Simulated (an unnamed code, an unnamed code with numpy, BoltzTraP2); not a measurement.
# Carriers in MoSe2, part 3 of 3

Aim: where do the bands of MoSe2 have their extrema, how heavy are electrons and holes, and what Seebeck coefficient follows?

unnamed code; DFT PBE, scalar-relativistic, plane waves, PAW.

So far. Step 7 (Effective masses): The refined gap is 0.806 eV, 108 meV under the value on the ground-state mesh, which misses an extremum. Step 8 (Transport from the interpolated bands): The thermal density-of-states mass of electrons, 2.1 mₑ, differs from 1.8 mₑ from the curvature and the valley count: higher valleys or non-parabolic bands add states within kT.

The database entry behind the starting cell has ideal inner coordinates that were not refined, so it need not match the best structure at ambient conditions.

## Step 9: BoltzTraP2

BoltzTraP2 reads the same dense bands, as an independent check.

This step: DFT PBE, scalar-relativistic, plane waves, PAW; rigid bands, constant relaxation time (BoltzTraP2 26.3.1).

The run is started by

```console
$ btp2 -vv -n 4 interpolate -m 3 -e -0.1 -E 0.1 boltztrap.boltztrap
$ btp2 -vv -n 4 integrate interpolation.bt2 300:801:250
```

The job ended after 4.8 s (4 threads of Arm Neoverse V2, shared host; peak memory 0.96 GiB; 3.7 s of CPU time).

Resolved: 1.6 or more steps of the interpolation mesh to the thermal or Fermi wavevector, and some 400 points in the thermal shell; interpolated between the rows of .condtens and .halltens to the stated doping; y agrees with x. Transport, by row:

```
T (K)  doping (cm^-3, + holes)  mu - E_VBM (eV)  S x (uV/K)  S z (uV/K)  sigma/tau x (1/(Ω m s))  sigma/tau z (1/(Ω m s))  kappa_e/tau x (W/(m K s))  kappa_e/tau z (W/(m K s))  R_H xyz, B along z (cm³/C)  resolved by the mesh
  300                 -1.00e21           0.9822       -51.2       -68.6                  3.91e19                  5.67e19                    2.71e14                    4.52e14                    -0.00602                    no
  300                 -3.00e20            0.879      -110.3      -135.8                  1.35e19                  1.88e19                    8.25e13                    8.82e13                     -0.0198                    no
  300                 -1.00e20           0.8278      -187.5      -236.5                  4.85e18                  5.07e18                    2.56e13                    2.83e13                     -0.0566                    no
  300                 -3.00e19           0.7886      -287.6      -332.3                  1.48e18                  1.43e18                    7.28e12                    8.81e12                      -0.187                    no
  300                 -1.00e19           0.7578      -381.5      -423.8                  4.97e17                  4.72e17                    2.39e12                    2.96e12                      -0.559                    no
  300                 -1.00e18           0.6973      -579.5      -620.7                  4.98e16                  4.70e16                    2.36e11                    2.95e11                       -5.59                    no
  300                  1.00e18           0.0839       487.4       495.8                  3.38e16                  2.70e16                    1.85e11                    1.23e11                        6.34                    no
  300                  1.00e19           0.0209       291.4       295.5                  3.38e17                  2.76e17                    1.89e12                    1.29e12                       0.632                    no
  300                  3.00e19          -0.0151       201.6       199.9                  1.02e18                  8.46e17                    5.91e12                    4.24e12                        0.21                    no
  300                  1.00e20          -0.0725         116       107.8                  3.38e18                  2.82e18                    2.20e13                    1.45e13                      0.0629                    no
  300                  3.00e20          -0.1627        72.2        41.6                  1.00e19                  6.14e18                    7.13e13                    4.85e13                      0.0208                    no
  300                  1.00e21          -0.3126        54.7        43.7                  3.08e19                  2.52e19                    2.38e14                    1.01e14                     0.00643                    no
  550                 -1.00e21           0.9702       -93.7      -104.9                  3.75e19                  5.87e19                    4.41e14                    6.71e14                    -0.00597                    no
  550                 -3.00e20           0.8572      -170.6      -188.9                  1.27e19                  1.79e19                    1.29e14                    1.77e14                     -0.0199                    no
  550                 -1.00e20           0.7877      -256.9      -284.3                  4.40e18                  5.74e18                    4.20e13                    5.37e13                     -0.0589                   yes
  550                 -3.00e19           0.7245        -358      -388.3                  1.34e18                  1.69e18                    1.24e13                    1.57e13                      -0.195                   yes
  550                 -1.00e19           0.6707      -451.9        -483                  4.49e17                  5.58e17                    4.12e12                    5.18e12                      -0.584                   yes
  550                 -1.00e18           0.5608      -649.3      -680.9                  4.50e16                  5.57e16                    4.39e11                    5.38e11                       -5.83                   yes
  550                  1.00e18           0.1958       570.7       554.4                  3.36e16                  2.59e16                    4.25e11                    2.92e11                         6.3                   yes
  550                  1.00e19           0.0842       374.9       358.3                  3.35e17                  2.58e17                    3.91e12                    2.48e12                       0.631                   yes
  550                  3.00e19           0.0266       283.6       264.9                  1.00e18                  7.70e17                    1.19e13                    7.65e12                        0.21                   yes
  550                  1.00e20           -0.049       191.7       168.3                  3.33e18                  2.45e18                    4.19e13                    2.75e13                      0.0631                    no
  550                  3.00e20          -0.1457         128       110.3                  9.83e18                  6.17e18                    1.32e14                    9.10e13                      0.0209                   yes
  550                  1.00e21           -0.297        88.6        78.1                  3.08e19                  1.96e19                    4.28e14                    2.02e14                     0.00624                   yes
  800                 -1.00e21           0.9477      -131.8      -139.2                  3.50e19                  5.51e19                    5.53e14                    8.21e14                    -0.00597                    no
  800                 -3.00e20           0.8214      -216.3      -231.1                  1.16e19                  1.72e19                    1.68e14                    2.38e14                     -0.0201                   yes
  800                 -1.00e20            0.732      -305.2      -324.1                  4.01e18                  5.69e18                    5.58e13                    7.65e13                       -0.06                   yes
  800                 -3.00e19           0.6441      -406.6      -427.3                  1.22e18                  1.70e18                    1.72e13                    2.30e13                      -0.199                   yes
  800                 -1.00e19           0.5671      -497.3        -520                  4.09e17                  5.68e17                    7.23e12                    8.70e12                      -0.592                   yes
  800                 -1.00e18           0.4231      -480.7        -592                  5.93e16                  7.66e16                    1.25e13                    9.84e12                       -3.06                   yes
  800                  1.00e18           0.3116         332       125.4                  5.13e16                  4.32e16                    1.43e13                    1.62e13                        2.25                   yes
  800                  1.00e19           0.1665       435.5         406                  3.29e17                  2.33e17                    8.26e12                    6.46e12                        0.62                   yes
  800                  3.00e19            0.087       348.4       323.1                  9.80e17                  6.86e17                    1.93e13                    1.18e13                       0.209                   yes
  800                  1.00e20          -0.0092       253.7       228.7                  3.24e18                  2.20e18                    6.32e13                    3.71e13                      0.0629                   yes
  800                  3.00e20          -0.1171       180.6         160                  9.54e18                  5.95e18                    1.90e14                    1.05e14                      0.0209                   yes
  800                  1.00e21          -0.2732         125         101                  2.99e19                  1.73e19                    5.86e14                    2.38e14                     0.00618                   yes
```

## Step 10: Transport again, with the gap or the interpolation changed

A gap that is too small overstates the minority carriers when hot, so the conduction bands are shifted up rigidly.

This step: DFT PBE, scalar-relativistic, plane waves, PAW (unnamed code with numpy post-processing).

Numbers from this step:

| Item | Value |
| --- | --- |
| gap used | 1.149 eV |

Mean of the diagonal. Seebeck coefficient against n-type doping:

```
n-type doping (cm^-3)  300 K (μV/K)  600 K (μV/K)  900 K (μV/K)
               1.0e17          -785          -867          -420
               1.0e18          -587          -670          -696
               3.0e18          -492          -575          -624
               1.0e19          -389          -471          -523
               3.0e19          -296          -377          -429
               1.0e20          -197          -276          -327
               3.0e20          -117          -187          -236
               1.0e21         -54.5          -105          -147
```

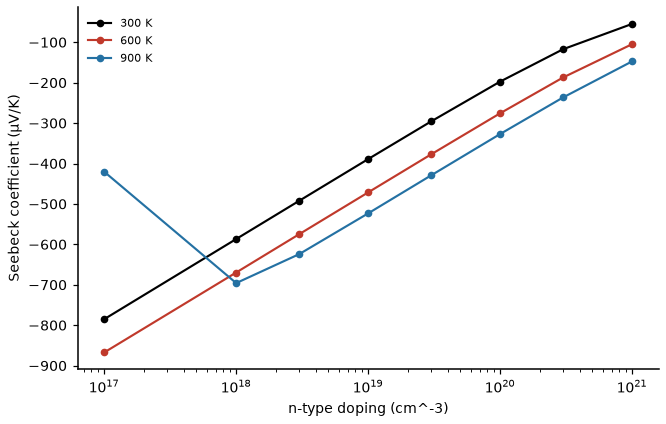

Seebeck coefficient against n-type doping.

Mean of the diagonal. Table of Seebeck coefficient by p-type doping:

```
p-type doping (cm^-3)  300 K (μV/K)  600 K (μV/K)  900 K (μV/K)
               1.0e17           687           776          34.3
               1.0e18           489           579           594
               3.0e18           394           484           551
               1.0e19           292           381           454
               3.0e19           201           289           362
               1.0e20           111           196           266
               3.0e20          61.1           133           192
               1.0e21          51.4            94           129
```

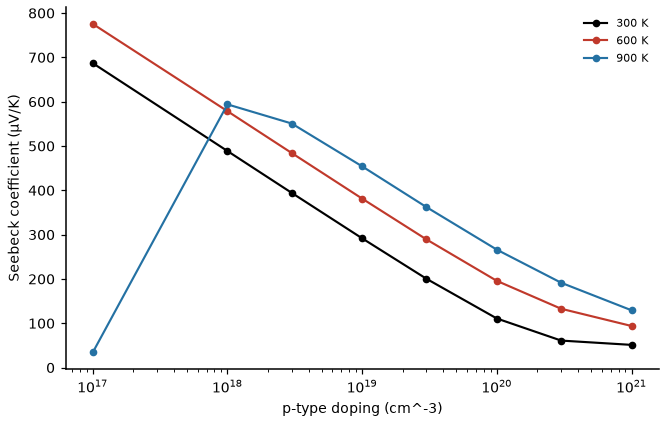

Seebeck coefficient, plotted against p-type doping.

Settings: bands on 18×18×4 points, 759 star functions (5 a point), sums on 120×120×24; conduction bands shifted by 0.34 eV, to a gap of 1.15 eV (a typed value near the measured gaps).

For p-type 1e18 cm⁻³ at 900 K the Seebeck coefficient goes from 31 to 594 µV/K.

## Step 11: Summary of results

| Property | Result |
| --- | --- |
| gap | 0.806 eV, indirect |
| valence-band maximum | Γ |
| conduction-band minimum | Γ–K at 0.55 |
| electron masses (mₑ) | 0.482, 0.495, 0.703 |
| electron valleys | 6 |
| hole masses (mₑ) | 0.811, 0.811, 1.47 |
| Seebeck coefficient at 300 K, n-type 1e19 cm⁻³ (x, y, z) | -380, -380, -407 µV/K |
| Seebeck coefficient at 300 K, p-type 1e19 cm⁻³ (x, y, z) | 289, 289, 297 µV/K |

MoSe2 has an indirect gap of 0.81 eV at this level, from Γ to Γ–K at 0.55, with conductivity masses of 0.54 mₑ (from the curvature) for electrons and 0.95 mₑ for holes. At 1e20 cm⁻³ and 300 K the power factor over τ is larger for electrons, by a factor of 4.8; equal relaxation times are assumed, which favours heavy bands. At low doping and high temperature, carriers excited across this gap cut the Seebeck coefficient and raise the Lorenz number. Between 1e17 and 1e18 cm⁻³ the Seebeck coefficient of holes falls by 198 µV/K, the (k/e) ln 10 = 198 µV/K a decade of a non-degenerate gas. Semilocal functionals usually give gaps that are too small, and light masses that are too light along with them. Spin–orbit coupling is left out, which can shift and split bands of the heavier elements. The cell is held at the given size, where this functional leaves a pressure of 2.9 GPa; gaps, masses and elastic constants belong to that cell. If the crystal is layered, the relaxed spacing and all that follows from it lack the dispersion forces that bind the layers.

Calculation against experiment:

| quantity | measured | PBE |
| --- | --- | --- |
| band gap (least gap) (eV) | 1.16 | 0.81 (-0.35 eV) |

Measured values from arxiv:2208.02505 (2022).

Verdict: The band gap is off by -0.35 eV: fair agreement. Local and semilocal functionals usually give gaps below the measured ones. An optical gap can lie under the band gap by the exciton's binding. Zero-point and thermal motion shift the measured gap.

[Launcher and loader lines and one remark on files are left out of these logs.]

[Logs are printed without paths, hosts, clocks, repeated set-up lines and the standing remarks that a program may print on its own settings, such as how far it seeks lower states.]

[Hosts, paths, dates, database ids (printed as entryN), source tags and the programs' standing remarks are cut or masked in the printed files.]
